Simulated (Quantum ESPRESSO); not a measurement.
# PbSe (Clausthalite): functionals and potentials for phonons, part 2 of 6

Aim: how far do the phonons of PbSe (Clausthalite) hang on the functional and the potentials?

Quantum ESPRESSO 7.5; DFT LDA, scalar-relativistic, plane waves, PseudoDojo norm-conserving pseudopotentials.

So far. Step 2 (A probe with smearing): A gap of 0.19 eV on this mesh is too small to trust, so smearing is kept; the start stands at -2.3 GPa. Step 4 (Self-consistent run for the response): The cell stands at 0.002 GPa, close enough for phonons.

**5. Linear response at Γ**

At q = 0 one unit cell holds all displacements; symmetry groups them into irreducible representations that are solved one by one. With smeared occupations no response to a homogeneous field can be asked.

Contents of ph.in:

```
phonons
&INPUTPH
  prefix       = 'x'
  outdir       = './tmp'
  fildyn       = 'g.dyn'
  tr2_ph       = 1.0d-18
  alpha_mix(1) = 0.4
  nmix_ph      = 8
/
0.000000000000 0.000000000000 0.000000000000
```

Started as:

```console
$ OMP_NUM_THREADS=1 mpirun -n 4 ph.x -nk 4 -in ph.in > ph.out
```

What it wrote:

```text
[banners, grids, parts of the stress and lines that vanish by symmetry left out]
[banner, memory and clock lines left out]
Program PHONON v.7.5

     ./tmp/x.save/

     IMPORTANT: XC functional enforced from input :
     Exchange-correlation= PW
                           (   1   4   0   0   0   0   0)
     Any further DFT definition will be discarded
     Please, verify this is what you really want

     G-vector sticks info

     Reading collected, re-writing distributed wavefunctions in ./tmp/

     Number and degeneracy of irreps per q-point
       N         xq(1)         xq(2)         xq(3)   N irreps
       1   0.000000000   0.000000000   0.000000000       2
        3   3

     Calculation of q =    0.0000000   0.0000000   0.0000000

     phonons

     bravais-lattice index     =            0
     lattice parameter (alat)  =       8.0724  a.u.
     unit-cell volume          =     371.9615 (a.u.)^3
     number of atoms/cell      =            2
     number of atomic types    =            2
     kinetic-energy cut-off    =      86.0000  Ry
     charge density cut-off    =     344.0000  Ry
     convergence threshold     =      1.0E-18
     beta                      =       0.4000
     number of iterations used =            8
     Exchange-correlation= PW
                           (   1   4   0   0   0   0   0)

     celldm(1)=    8.07243  celldm(2)=    0.00000  celldm(3)=    0.00000
     celldm(4)=    0.00000  celldm(5)=    0.00000  celldm(6)=    0.00000

     crystal axes: (cart. coord. in units of alat)
               a(1) = ( -0.7071  0.0000  0.7071 )
               a(2) = (  0.0000  0.7071  0.7071 )
               a(3) = ( -0.7071  0.7071  0.0000 )

     reciprocal axes: (cart. coord. in units 2 pi/alat)
               b(1) = ( -0.7071 -0.7071  0.7071 )
               b(2) = (  0.7071  0.7071  0.7071 )
               b(3) = ( -0.7071  0.7071 -0.7071 )

     Atoms inside the unit cell:

     Cartesian axes

     site n.  atom      mass           positions (alat units)
        1  Pb    207.2000   tau(    1) = (    0.00000    0.00000    0.00000  )
        2  Se     78.9710   tau(    2) = (   -0.70711    0.70711    0.70711  )

     Computing dynamical matrix for
                    q = (   0.0000000   0.0000000   0.0000000 )

     49 Sym.Ops. (with q -> -q+G )

     G cutoff =  567.8157  (  39957 G-vectors)     FFT grid: ( 48, 48, 48)

     number of k points=    72  Gaussian smearing, width (Ry)=  0.0020
                       cart. coord. in units 2pi/alat
        k(    1) = (   0.0000000   0.0000000   0.0000000), wk =   0.0011574
        k(    2) = (  -0.0589256   0.0589256  -0.0589256), wk =   0.0092593
        k(    3) = (  -0.1178511   0.1178511  -0.1178511), wk =   0.0092593
        [... further k-points left out ...]

     PseudoPot. # 1 for Pb read from file:
     ./pseudo/Pb.upf
     Pseudo is Norm-conserving + core correction, Zval = 14.0
     Using radial grid of 1638 points,  6 beta functions with:
                l(1) =   0
                l(2) =   0
                l(3) =   1
                l(4) =   1
                l(5) =   2
                l(6) =   2

     PseudoPot. # 2 for Se read from file:
     ./pseudo/Se.upf
     Pseudo is Norm-conserving + core correction, Zval = 16.0
     Using radial grid of 1198 points,  6 beta functions with:
                l(1) =   0
                l(2) =   0
                l(3) =   1
                l(4) =   1
                l(5) =   2
                l(6) =   2

     Mode symmetry, O_h (m-3m)  point group:

     Atomic displacements:
     There are    2 irreducible representations

     Representation     1      3 modes -  To be done

     Representation     2      3 modes -  To be done

     Alpha used in Ewald sum =   2.8000

     Representation #   1 modes #   1   2   3

     Self-consistent Calculation
      iter #   1   av.it.:  10.6
      thresh= 1.000E-02 alpha_mix =  0.400 |ddv_scf|^2 =  4.041E-06
      iter #   2   av.it.:  15.7
      thresh= 2.010E-04 alpha_mix =  0.400 |ddv_scf|^2 =  6.093E-08
      iter #   3   av.it.:  16.3
      thresh= 2.468E-05 alpha_mix =  0.400 |ddv_scf|^2 =  2.546E-09
      iter #   4   av.it.:  15.4
      thresh= 5.046E-06 alpha_mix =  0.400 |ddv_scf|^2 =  6.803E-10
      iter #   5   av.it.:  15.9
      thresh= 2.608E-06 alpha_mix =  0.400 |ddv_scf|^2 =  2.046E-12
      iter #   6   av.it.:  16.1
      thresh= 1.430E-07 alpha_mix =  0.400 |ddv_scf|^2 =  3.688E-14
      iter #   7   av.it.:  15.8
      thresh= 1.920E-08 alpha_mix =  0.400 |ddv_scf|^2 =  5.836E-15
      iter #   8   av.it.:  16.2
      thresh= 7.639E-09 alpha_mix =  0.400 |ddv_scf|^2 =  9.610E-17
      iter #   9   av.it.:  16.4
      thresh= 9.803E-10 alpha_mix =  0.400 |ddv_scf|^2 =  6.404E-19

     End of self-consistent calculation

     Convergence has been achieved

     Representation #   2 modes #   4   5   6

     Self-consistent Calculation
      iter #   1   av.it.:   8.0
      thresh= 1.000E-02 alpha_mix =  0.400 |ddv_scf|^2 =  1.649E-06
      iter #   2   av.it.:  15.4
      thresh= 1.284E-04 alpha_mix =  0.400 |ddv_scf|^2 =  8.453E-09
      iter #   3   av.it.:  15.9
      thresh= 9.194E-06 alpha_mix =  0.400 |ddv_scf|^2 =  1.282E-09
      iter #   4   av.it.:  15.8
      thresh= 3.580E-06 alpha_mix =  0.400 |ddv_scf|^2 =  1.036E-10
      iter #   5   av.it.:  15.6
      thresh= 1.018E-06 alpha_mix =  0.400 |ddv_scf|^2 =  3.187E-12
      iter #   6   av.it.:  15.1
      thresh= 1.785E-07 alpha_mix =  0.400 |ddv_scf|^2 =  2.866E-14
      iter #   7   av.it.:  15.2
      thresh= 1.693E-08 alpha_mix =  0.400 |ddv_scf|^2 =  3.430E-15
      iter #   8   av.it.:  16.1
      thresh= 5.857E-09 alpha_mix =  0.400 |ddv_scf|^2 =  1.017E-16
      iter #   9   av.it.:  16.1
      thresh= 1.008E-09 alpha_mix =  0.400 |ddv_scf|^2 =  3.958E-19

     End of self-consistent calculation

     Convergence has been achieved

     Number of q in the star =    1
     List of q in the star:
          1   0.000000000   0.000000000   0.000000000

     Diagonalizing the dynamical matrix

     q = (    0.000000000   0.000000000   0.000000000 )

 **************************************************************************
     freq (    1) =      -0.034920 [THz] =      -1.164813 [cm-1]
     freq (    2) =      -0.034920 [THz] =      -1.164813 [cm-1]
     freq (    3) =      -0.034920 [THz] =      -1.164813 [cm-1]
     freq (    4) =       1.393975 [THz] =      46.497999 [cm-1]
     freq (    5) =       1.393975 [THz] =      46.497999 [cm-1]
     freq (    6) =       1.393975 [THz] =      46.497999 [cm-1]
 **************************************************************************

     Mode symmetry, O_h (m-3m)  point group:

     freq (   1-   3) =         -1.2  [cm-1]   --> T_1u G_15  G_4- I
     freq (   4-   6) =         46.5  [cm-1]   --> T_1u G_15  G_4- I
```

It took 7.5 min on 4 MPI ranks of Arm Neoverse V2, shared host; 30 min of CPU time.

Read from the output:

```yaml
largest_acoustic_frequency_at_the_zone_centre_before_the_sum_rule: -1.16 cm⁻¹
highest_optical_zone_centre_mode_no_lo_to_term: 46.5 cm⁻¹
lowest_optical_zone_centre_mode: 46.5 cm⁻¹
```

The acoustic modes at Γ come out as far as 1.2 cm⁻¹ from zero, where they should vanish, a small numerical error.

**6. Modes with the sum rule**

A rigid shift of the crystal must cost nothing, but grids and finite bases break this; the acoustic sum rule is imposed before the matrix is diagonalised again.

Contents of dynmat.in:

```
&INPUT
  fildyn = 'g.dyn'
  asr    = 'simple'
  fileig = 'dynmat.eig'
/
```

Started as:

```console
$ dynmat.x -in dynmat.in > dynmat.out
```

What it wrote:

```text
[banner, memory and clock lines left out]
Program DYNMAT v.7.5

     Reading Dynamical Matrix from file g.dyn
     ...Force constants read
     ...epsilon and Z* not read (not found on file)
     A direction for q was not specified:TO-LO splitting will be absent

     Polarizability (A^3 units)
     multiply by 1.000000 for Clausius-Mossotti correction
         0.000000    0.000000    0.000000
         0.000000    0.000000    0.000000
         0.000000    0.000000    0.000000

     IR activities are in (D/A)^2/amu units

# mode   [cm-1]    [THz]      IR
    1     -0.00   -0.0000    0.0000
    2      0.00    0.0000    0.0000
    3      0.00    0.0000    0.0000
    4     46.56    1.3958    0.0000
    5     46.56    1.3958    0.0000
    6     46.56    1.3958    0.0000
```

Wall time 0.47 s (1 thread).

This step gave:

| Item | Value |
| --- | --- |
| highest optical zone-centre mode (no LO-TO term) | 46.56 cm⁻¹ |
| lowest optical zone-centre mode | 46.56 cm⁻¹ |

Unit eigenvectors of the mass-weighted matrix after the sum rule; no LO-TO term. Modes at Γ, with each element's share of the kinetic energy:

```csv
mode,frequency (cm⁻¹),symmetry,Pb %,Se %
1,0.0,acoustic,72,28
2,0.0,acoustic,72,28
3,0.0,acoustic,72,28
4,46.6,T1u,28,72
5,46.6,T1u,28,72
6,46.6,T1u,28,72
```

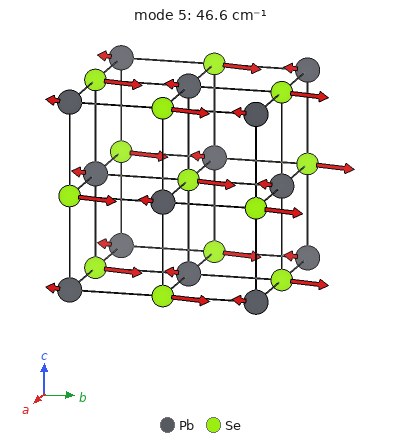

Displacement patterns of mode 5 at Γ; arrows are exaggerated. Some periodic images of atoms are drawn too.

The rule moves no optical mode by more than 0.1 cm⁻¹.

**7. Relaxing the cell and atoms, PBE, PseudoDojo NC**

Each level has its own equilibrium cell, and frequencies belong to that cell.

The potential files change with the level, under the same file names as before.

This step: DFT PBE, scalar-relativistic, plane waves, PseudoDojo norm-conserving pseudopotentials (Quantum ESPRESSO 7.5).

Contents of relax.in:

```
&CONTROL
  calculation   = 'vc-relax'
  prefix        = 'x'
  outdir        = './tmp'
  pseudo_dir    = './pseudo'
  tprnfor       = .true.
  tstress       = .true.
  forc_conv_thr = 2.0d-05
  etot_conv_thr = 1.0d-07
  nstep         = 40
/
&SYSTEM
  ibrav       = 0
  nat         = 2
  ntyp        = 2
  ecutwfc     = 103
  occupations = 'smearing'
  smearing    = 'gaussian'
  degauss     = 0.002
/
&ELECTRONS
  conv_thr         = 1.0d-11
  mixing_beta      = 0.7
  electron_maxstep = 100
/
&IONS
/
&CELL
  press_conv_thr = 0.2
/
ATOMIC_SPECIES
 Pb    207.2000  Pb.upf
 Se     78.9710  Se.upf
CELL_PARAMETERS angstrom
    -3.020580898    0.000000000    3.020580898
     0.000000000    3.020580898    3.020580898
    -3.020580898    3.020580898    0.000000000
ATOMIC_POSITIONS crystal
 Pb     0.000000000   0.000000000   0.000000000
 Se     0.500000000   0.500000000   0.500000000
K_POINTS automatic
 10 10 10 0 0 0
```

Started as:

```console
$ OMP_NUM_THREADS=1 mpirun -n 4 pw.x -nk 4 -in relax.in > relax.out
```

What it wrote:

```text
[banners, grids, parts of the stress and lines that vanish by symmetry left out]
[banner, memory and clock lines left out]
Program PWSCF v.7.5

[...]
kinetic-energy cutoff     =     103.0000  Ry
     charge density cutoff     =     412.0000  Ry
     scf convergence threshold =      1.0E-11
[...]
energy convergence thresh.=      1.0E-07
     force convergence thresh. =      2.0E-05
     press convergence thresh. =      2.0E-01
     Exchange-correlation= PBE
                           (   1   4   3   4   0   0   0)
[...]
48 Sym. Ops., with inversion, found
[...]
number of k points=    47  Gaussian smearing, width (Ry)=  0.0020
[...]
End of self-consistent calculation
[...]
the Fermi energy is    10.2884 ev
!    total energy              =    -383.31561851 Ry
[...]
scf convergence threshold =      1.0E-13
[...]
press convergence thresh. =      2.0E-01
     Exchange-correlation= PBE
                           (   1   4   3   4   0   0   0)
[...]
48 Sym. Ops., with inversion, found
[...]
number of k points=    47  Gaussian smearing, width (Ry)=  0.0020
[...]
c_bands:  1 eigenvalues not converged
     c_bands:  1 eigenvalues not converged
[...]
End of self-consistent calculation
[...]
the Fermi energy is     8.9470 ev
!    total energy              =    -383.32078311 Ry
[...]
convergence has been achieved in  12 iterations
[...]
atom    1 type  1   force =     0.00000000   -0.00000000   -0.00000000
     atom    2 type  2   force =     0.00000000    0.00000000    0.00000000
     Total force =     0.000000     Total SCF correction =     0.000000
[...]
total   stress  (Ry/bohr**3)                   (kbar)     P=       -0.01
[...]
XML data file, charge density, pseudopotentials, collected wavefunctions
```

Wall time 2.9 min (4 MPI ranks); 11 min of CPU time.

Step by step:

```csv
step,energy less that of the first step (eV),largest force (eV/Å),pressure (GPa),volume (Å³)
1,0.0000,0.0000,4.89,55.12
2,-0.0353,0.0000,3.30,56.51
3,-0.0595,0.0000,1.74,58.06
4,-0.0701,0.0000,0.16,59.89
5,-0.0702,0.0000,0.01,60.08
6,-0.0702,0.0000,0.00,60.09
7,-0.0703,0.0000,0.00,60.09
```

```csv
"conventional cell, symmetrised",before,after,change
a (Å),6.041,6.217,+2.9 %
b (Å),6.041,6.217,+2.9 %
c (Å),6.041,6.217,+2.9 %
volume (Å³/atom),27.56,30.04,+9.0 %
```

The relaxed structure:

```
CELL_PARAMETERS angstrom
-3.10874 0.00000 3.10874
0.00000 3.10874 3.10874
-3.10874 3.10874 0.00000
ATOMIC_POSITIONS crystal
Pb 0.00000 0.00000 0.00000
Se 0.50000 0.50000 0.50000
```

This step gave:

```yaml
volume_per_atom: 30.04 Å³
pressure: -0.001 GPa
gap_on_the_k_mesh: 0.4407 eV
```

The volume changes by +9.0 % from the cell with which this run began.

**8. Self-consistent run for the response, PBE, PseudoDojo NC**

Contents of scf.in:

```
&CONTROL
  calculation = 'scf'
  prefix      = 'x'
  outdir      = './tmp'
  pseudo_dir  = './pseudo'
  tprnfor     = .true.
  tstress     = .true.
/
&SYSTEM
  ibrav       = 0
  nat         = 2
  ntyp        = 2
  ecutwfc     = 86.0
  occupations = 'smearing'
  smearing    = 'gaussian'
  degauss     = 0.002
/
&ELECTRONS
  conv_thr         = 1.0d-12
  mixing_beta      = 0.7
  electron_maxstep = 100
/
ATOMIC_SPECIES
 Pb    207.2000  Pb.upf
 Se     78.9710  Se.upf
CELL_PARAMETERS angstrom
    -3.108739393    0.000000000    3.108739393
     0.000000000    3.108739393    3.108739393
    -3.108739393    3.108739393    0.000000000
ATOMIC_POSITIONS crystal
 Pb     0.000000000   0.000000000   0.000000000
 Se     0.500000000   0.500000000   0.500000000
K_POINTS automatic
 12 12 12 0 0 0
```

Started as:

```console
$ OMP_NUM_THREADS=1 mpirun -n 4 pw.x -nk 4 -in scf.in > scf.out
```

What it wrote:

```text
[banners, grids, parts of the stress and lines that vanish by symmetry left out]
[banner, memory and clock lines left out]
Program PWSCF v.7.5

[...]
kinetic-energy cutoff     =      86.0000  Ry
     charge density cutoff     =     344.0000  Ry
     scf convergence threshold =      1.0E-12
[...]
Exchange-correlation= PBE
                           (   1   4   3   4   0   0   0)
[...]
48 Sym. Ops., with inversion, found
[...]
number of k points=    72  Gaussian smearing, width (Ry)=  0.0020
[...]
End of self-consistent calculation
[...]
the Fermi energy is     8.9471 ev
!    total energy              =    -383.32074672 Ry
[...]
convergence has been achieved in  12 iterations
[...]
atom    1 type  1   force =     0.00000000    0.00000000   -0.00000000
     atom    2 type  2   force =    -0.00000000   -0.00000000    0.00000000
     Total force =     0.000000     Total SCF correction =     0.000000
[...]
total   stress  (Ry/bohr**3)                   (kbar)     P=       -0.01
[...]
XML data file, charge density, pseudopotentials, collected wavefunctions
```

Wall time 35 s (4 MPI ranks); 2.4 min of CPU time.

**9. Ground state, PBE, PseudoDojo NC**

Edit scf.in of step 8 so:

```diff
@@ -13,5 +13,4 @@
   ecutwfc     = 86.0
-  occupations = 'smearing'
-  smearing    = 'gaussian'
-  degauss     = 0.002
+  occupations = 'fixed'
+  nbnd        = 17
 /
```

What it wrote:

```text
[banners, grids, parts of the stress and lines that vanish by symmetry left out]
[banner, memory and clock lines left out]
Program PWSCF v.7.5

[...]
kinetic-energy cutoff     =      86.0000  Ry
     charge density cutoff     =     344.0000  Ry
     scf convergence threshold =      1.0E-12
[...]
Exchange-correlation= PBE
                           (   1   4   3   4   0   0   0)
[...]
48 Sym. Ops., with inversion, found
[...]
number of k points=    72
[...]
End of self-consistent calculation
[...]
highest occupied, lowest unoccupied level (ev):     8.6916    9.1323
!    total energy              =    -383.32074672 Ry
[...]
convergence has been achieved in  14 iterations
[...]
atom    1 type  1   force =     0.00000000    0.00000000   -0.00000000
     atom    2 type  2   force =    -0.00000000   -0.00000000    0.00000000
     Total force =     0.000000     Total SCF correction =     0.000000
[...]
total   stress  (Ry/bohr**3)                   (kbar)     P=       -0.01
[...]
XML data file, charge density, pseudopotentials, collected wavefunctions
```

The job ended after 38 s (4 MPI ranks; 2.5 min of CPU time).

**10. Linear response at Γ, PBE, PseudoDojo NC**

It starts from a fresh copy of the ground state of step 9.

Contents of ph.in:

```
phonons
&INPUTPH
  prefix = 'x'
  outdir = './tmp'
  fildyn = 'g.dyn'
  tr2_ph = 1.0d-18
  epsil  = .true.
/
0.000000000000 0.000000000000 0.000000000000
```

Started as:

```console
$ OMP_NUM_THREADS=1 mpirun -n 4 ph.x -nk 4 -in ph.in > ph.out
```

What it wrote:

```text
[banners, grids, parts of the stress and lines that vanish by symmetry left out]
[banner, memory and clock lines left out]
Program PHONON v.7.5

[...]
Exchange-correlation= PBE
                           (   1   4   3   4   0   0   0)
[...]
kinetic-energy cut-off    =      86.0000  Ry
     charge density cut-off    =     344.0000  Ry
     convergence threshold     =      1.0E-18
[...]
Exchange-correlation= PBE
                           (   1   4   3   4   0   0   0)
[...]
q = (   0.0000000   0.0000000   0.0000000 )
     49 Sym.Ops. (with q -> -q+G )
     G cutoff =  601.4438  (  43655 G-vectors)     FFT grid: ( 50, 50, 50)
     number of k points=    72
[...]
Mode symmetry, O_h (m-3m)  point group:
[...]
Dielectric constant
[...]
End of electric fields calculation
          Dielectric constant in cartesian axis
          (      20.390079651      -0.000000000      -0.000000000 )
[...]
Ey  (       -0.00000        4.73132       -0.00000 )
      Ez  (        0.00000       -0.00000        4.73132 )
           atom    2  Se    Mean Z*:       -4.72744
      Ex  (       -4.72744        0.00000        0.00000 )
      Ey  (        0.00000       -4.72744       -0.00000 )
      Ez  (        0.00000       -0.00000       -4.72744 )
          Effective charges Sum: Mean:        0.00388
[...]
Effective charges (d Force / dE) in cartesian axis with asr applied:
           atom    1  Pb    Mean Z*:        4.72938
[...]
atom    2  Se    Mean Z*:       -4.72938
[...]
q = (    0.000000000   0.000000000   0.000000000 )
[...]
freq (    1) =      -0.075888 [THz] =      -2.531353 [cm-1]
     freq (    2) =      -0.075888 [THz] =      -2.531353 [cm-1]
     freq (    3) =      -0.075888 [THz] =      -2.531353 [cm-1]
     freq (    4) =       1.024439 [THz] =      34.171599 [cm-1]
     freq (    5) =       1.024439 [THz] =      34.171599 [cm-1]
     freq (    6) =       1.024439 [THz] =      34.171599 [cm-1]
[...]
Mode symmetry, O_h (m-3m)  point group:
     freq (   1-   3) =         -2.5  [cm-1]   --> T_1u G_15  G_4- I
     freq (   4-   6) =         34.2  [cm-1]   --> T_1u G_15  G_4- I
```

Run time: 15 min. Hardware: 4 MPI ranks; 60 min of CPU time.

Numbers from this step:

* miss of the charge sum rule: 0.003880 e
* largest acoustic frequency at the zone centre before the sum rule: -2.53 cm⁻¹
* highest optical zone-centre mode (no LO-TO term): 34.17 cm⁻¹
* lowest optical zone-centre mode: 34.17 cm⁻¹
* mean high-frequency dielectric constant: 20.39
* largest Born charge in size (third of the trace): 4.731 e

Born charge (rows field, columns displacement), before the sum rule (e), principal values of the symmetric part by kind of site:

```csv
atom,atoms with these values,low,middle,high,mean
Pb1,1,4.73,4.73,4.73,4.73
Se2,1,-4.73,-4.73,-4.73,-4.73
```

In full for Pb1:

```
4.73 0.00 0.00
0.00 4.73 0.00
0.00 0.00 4.73
```

The acoustic modes at Γ come out as far as 2.5 cm⁻¹ from zero, where they should vanish, a small numerical error; the Born charges miss their sum rule by 0.0039 e, which is good.

(Part 2 of 6 ends here.)

[Host names and launcher messages were left out of these logs when they were recorded.]

[Logs are printed without paths, hosts, clocks, repeated set-up lines and the standing remarks that a program may print on its own settings, such as how far it seeks lower states.]

[Hosts, paths, dates, database ids (printed as entryN), source tags and the programs' standing remarks are cut or masked in the printed files.]
